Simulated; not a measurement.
**Single-point calculation of TiHg**

- system: TiHg (Cm, 2 atoms in the cell)
- method: DFT PBEsol, scalar-relativistic, plane waves, PAW, no spin polarisation

The structure derives from an entry of the Crystallography Open Database. It belongs to a series of runs on one base structure; here: all Ti atoms moved +0.125 Å, as atom 1 towards its neighbour atom 2 (Hg) at 2.934 A. Figures and captions count atoms from 1; the log counts them from 0 in places.

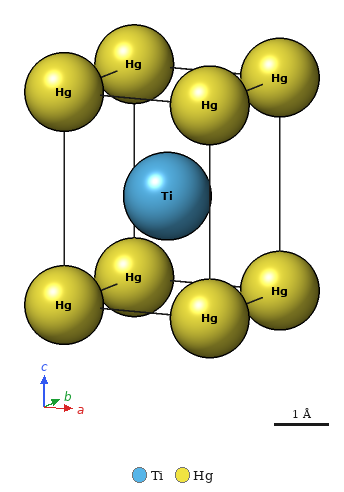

Fig. 1: The input geometry (spheres-only view of the cell of the calculation, seen at an oblique angle). An atom can appear more than once, as a periodic image.

### The input
```yaml
crystal:
  lattice:
    - [3.009, 0.0, 0.0]
    - [0.0, 3.009, 0.0]
    - [0.0, 0.0, 4.041]
  atoms:
    - { symbol: Ti, position: [0.4786993899, 0.4786993899, 0.4786993899] }
    - { symbol: Hg, position: [0.0, 0.0, 0.0] }
basis:
  ecutwfc: 420
kpoints:
  mp_grid: { grid: [16, 16, 12] }
hamiltonian:
  xc: pbesol
scf:
  occupations: { method: gaussian, width: 0.15 }
output:
  forces: true
  stress: true
  eigenvalues: true
  write_density: true
  write_potential: true
  elf: true
  volumetric_format: npy
```

Command:
```bash
dft run input.yaml --threads 1 --pin off --max-ram 2560MiB --backend cpu --events-out ev --progress --plain --runs-dir out
```

### Output
```
Engine: dft, aarch64-unknown-linux-gnu
Pseudopotentials: kind: paw
Pseudopotential: Ti, paw, valence charge 12, recommended cutoff 420 eV (normal), Ti.paw
Pseudopotential: Hg, paw, valence charge 20, recommended cutoff 420 eV (normal), Hg.paw
Functional definition: PBEsol
  exchange = pbesol_x
  correlation = pbesol_c
Crystal: 2 atoms, lattice volume = 36.588 Å³
Basis set: ecut = 420 eV, 709 PW (Γ), exchange–correlation on 48×48×60 points (8 copies of the dense FFT grid, shifted against one another)
Bands: 20, of which v1, the nominal top of the filled ones, is band 16 counted from 1 (15 counted from 0)
Symmetry: 2 space group operations
Space group: Cm (ITA 8), of the structure as read, at distance tolerance 3.3e-5 Å
k-points: 826 of 3072 (time reversal used)
Non-local potential: Ti, projectors of the file, l = 0: 3, l = 1: 2, l = 2: 3, l = 3: 1
Non-local potential: Hg, projectors of the file, l = 0: 3, l = 1: 2, l = 2: 2, l = 3: 1
PAW form: soft (Blöchl's): semilocal exchange-correlation on the pseudo side does not see the compensation charge
PAW frozen core: Ti, regenerated for the run's functional, and the local potential with it (the file was generated under x = pbe(κ = 0.804, μ = 0.2195149727645171), c = pbe(β = 0.06672455060314922))
PAW frozen core: Hg, regenerated for the run's functional, and the local potential with it (the file was generated under x = pbe(κ = 0.804, μ = 0.2195149727645171), c = pbe(β = 0.06672455060314922))
PAW one-centre angular grid: Ti, 590 points (default); XC on 64 Gauss nodes
PAW one-centre angular grid: Hg, 590 points (default); XC on 64 Gauss nodes
Initial density: superposition of atomic densities (neutral atoms: chi_scale 0, normalization atom), corrected by the library's trained network
Initial wavefunctions: pseudopotential atomic-orbital guess
Functional: x = pbesol(κ = 0.804, μ = 0.12345679012345678), c = pbesol(β = 0.046)
SCF iter   1: F=—  HF=-16142.167433 eV  |F-HF|=—  |Δ(HF+E_count)|=         —  Δρ=8.12e-3  dr2=2.80e-2  ethr=1.77e-3  ⟨swp⟩=4.4  Hψ=60579  notcnv=0
preconditioner: auto → Kerker (q_TF=auto, 2.668 Å⁻¹)  [metal: Δε(μ)=0.000 eV  Ē_g=7.488 eV  σ=0.150 eV  W_gap=0.00  n_scr=14 (ndim 8)  ℏωp=24.6 eV  f_vac=0.000  D(μ)=2.72/eV (n_scr^D=28)]
SCF iter   2: F=—  HF=-16142.162182 eV  |F-HF|=—  |Δ(HF+E_count)|=   5.25e-3  Δρ=1.85e-3  dr2=9.68e-4  ethr=8.76e-5  ⟨swp⟩=2.1  Hψ=27980  notcnv=0
SCF iter   3: F=—  HF=-16142.162014 eV  |F-HF|=—  |Δ(HF+E_count)|=   1.68e-4  Δρ=8.16e-4  dr2=1.90e-4  ethr=3.03e-6  ⟨swp⟩=2.3  Hψ=22760  notcnv=0
SCF iter   4: F=—  HF=-16142.161992 eV  |F-HF|=—  |Δ(HF+E_count)|=   2.25e-5  Δρ=1.62e-4  dr2=1.07e-5  ethr=5.94e-7  ⟨swp⟩=2.0  Hψ=23214  notcnv=0
SCF iter   5: F=—  HF=-16142.161994 eV  |F-HF|=—  |Δ(HF+E_count)|=   2.14e-6  Δρ=4.99e-5  dr2=1.39e-6  ethr=3.34e-8  ⟨swp⟩=2.0  Hψ=18719  notcnv=0
SCF iter   6: F=—  HF=-16142.161993 eV  |F-HF|=—  |Δ(HF+E_count)|=   3.64e-7  Δρ=1.92e-5  dr2=1.98e-7  ethr=4.33e-9  ⟨swp⟩=2.2  Hψ=22031  notcnv=0
SCF iter   7: F=-16142.161993 eV  HF=-16142.161993 eV  |F-HF|=2.07e-9  |Δ(HF+E_count)|=   3.63e-8  Δρ=3.54e-6  dr2=4.68e-9  ethr=3.13e-10  ⟨swp⟩=8.2  Hψ=101166  notcnv=0
SCF 1 converged in 7 iterations: F = -16142.161993 eV  dr2 = 4.68e-9
  greatest PAW one-centre occupation: 1.000 electrons in one spin orbital (limit 2), on the Hg atom at site 1 (counted from 0), in its partial waves of l = 0
SCF converged after 7 iterations
Free energy (F): -16142.161993 eV
Harris-Foulkes:  -16142.161993 eV  (|F-HF|=2.07e-9)
Internal energy: -16142.131121 eV  (E = F + TS)
E sigma→0 (E₀):  -16142.146557 eV
Entropy (-TS):   -0.030873 eV (-15.436 meV/atom)
Fermi energy:    16.446776 eV
--- Per-component energies (eV) ---
  E_band       = -490.274870
  E_kinetic    = 875.960298
  E_local      = -3141.372328  (includes V_loc(G=0)·N_el)
  E_nonlocal   = 83.025294
  E_hartree    = 1344.002201
  E_xc         = -317.197046
  E_vxc        = -385.313425  (∫ρ·V_xc dr)
  E_paw        = -10820.949741  (= ΣΔE_a)
  E_vpaw       = -610.579490  (= ΣTr[D̂ρ^β])
  E_aug_tail   = 0.000996  (compensation charges beyond the density's cutoff)
  E_ewald      = -4166.068829
  E_core_change = 0.468036  (= ΣΔE_core)
  E_smearing   = -0.030873  (= −TS)
  E_closure    = 0.000000  (closes the sum)
  Σ components = -16142.161993   (vs F -16142.161993, Δ=0.00e0)
--- Forces (eV/Å), atoms counted from 1 ---
  atom   1  Ti     0.19513492     0.19513492     0.43320618
  atom   2  Hg    -0.19513890    -0.19513890    -0.43320074
  max |Σ_I F_I| component: 5.44e-6 eV/Å
--- Stress (GPa, compression-positive) ---
       -2.517961       0.132724       0.433942
        0.132724      -2.517961       0.433942
        0.433942       0.433942      -1.898939
  P = ⅓ Tr σ = -2.3116 GPa (-23.116 kbar)
--- Band table (eV; the first three rows and the last of 826) ---
  k-point 0: bands = ["-99.0450", "-47.4032", "-47.3819", "-47.3806", "-40.3766", "-16.8780", "-16.5316", "-16.5304", "7.0297", "7.8789", "8.3671", "9.4427", "9.4508", "9.9256", "15.9891", "16.1047", "17.7089", "18.3989", "18.4155", "18.9442"]
  k-point 1: bands = ["-99.0450", "-47.4032", "-47.3819", "-47.3806", "-40.3765", "-16.8793", "-16.5316", "-16.5304", "7.0798", "7.8836", "8.4110", "9.4456", "9.4533", "9.9267", "15.8504", "15.9702", "17.5937", "18.3416", "18.3542", "18.9398"]
  k-point 2: bands = ["-99.0449", "-47.4034", "-47.3819", "-47.3806", "-40.3762", "-16.8829", "-16.5317", "-16.5305", "7.2154", "7.8965", "8.5513", "9.4535", "9.4600", "9.9297", "15.1250", "15.9190", "17.4229", "18.1924", "18.1983", "18.9280"]
  k-point 825: bands = ["-99.0425", "-47.4251", "-47.4231", "-47.3956", "-40.3216", "-16.8350", "-16.7631", "-16.7620", "8.0542", "8.5960", "8.5999", "9.7415", "10.6457", "14.3651", "14.7391", "14.7403", "17.7145", "18.0658", "19.6588", "22.0125"]
```

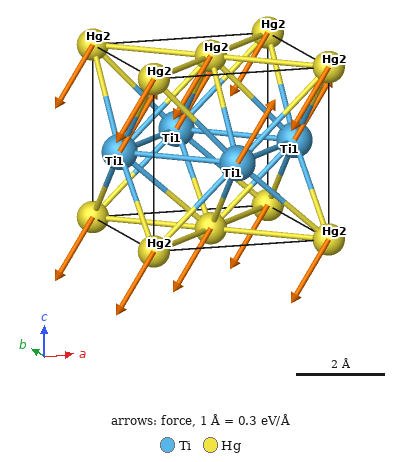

Fig. 2: Forces on the atoms as orange arrows (ball-and-stick view of the cell 2 times as large as that of the calculation, set on its symmetry axes, seen slightly off an axis; atoms are numbered from 1 in the order of the input). The largest act on Ti1 (0.51 eV/Å); Hg2 (0.51 eV/Å). The geometry is not a stationary point of this energy.

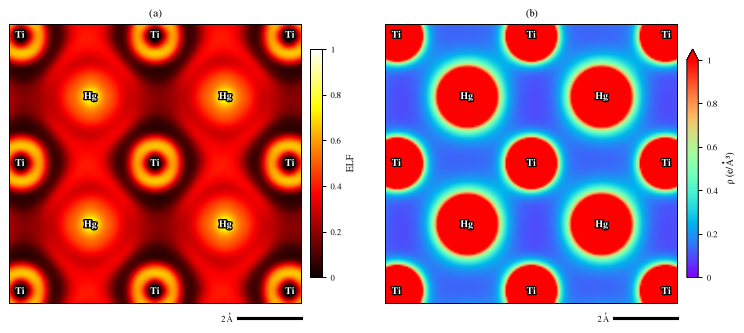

Fig. 3: (a) electron localisation function; (b) valence electron density on the (010) plane of the conventional cell. The section cuts through Ti and Hg sites. Ti–Hg (2.81 Å): ρ is about 0.28 e/Å³ halfway, with its minimum of 0.25 e/Å³ about 1.2 Å from Ti; the ELF is about 0.30 at the midpoint; no shared electron pair. Ti–Hg (2.94 Å): ρ is about 0.23 e/Å³ halfway, with its minimum of 0.2 e/Å³ about 1.3 Å from Ti; the ELF is about 0.30 at the midpoint; no shared electron pair. Ti–Hg (3.06 Å): ρ is about 0.19 e/Å³ halfway, with its minimum of 0.17 e/Å³ about 1.3 Å from Ti; the ELF is about 0.30 at the midpoint (no localised pair between them). Away from the nuclei the density in this plane falls to 0.1 e/Å³ at its lowest. The strong features right at Ti and Hg lie inside the PAW spheres (semicore, d or f shells) and say nothing about bonding. The fields are those of the smooth PAW valence density.

### Key numbers

```tsv
quantity	value
outcome	converged
space group (tolerance 0.01 Å)	Cm (8)
electrons treated	32
free energy	−16142.1620 eV
Fermi energy	16.447 eV
gap on the k-point mesh	none (metallic)
pressure	−2.31 GPa
largest force (length of the vector)	0.514 eV/Å
hardware	1 thread of Arm Neoverse V1, 24 GiB of memory available, shared host
wall time	71 s
peak memory	0.81 GiB
```

Spin–orbit coupling is left out, which matters for Hg.
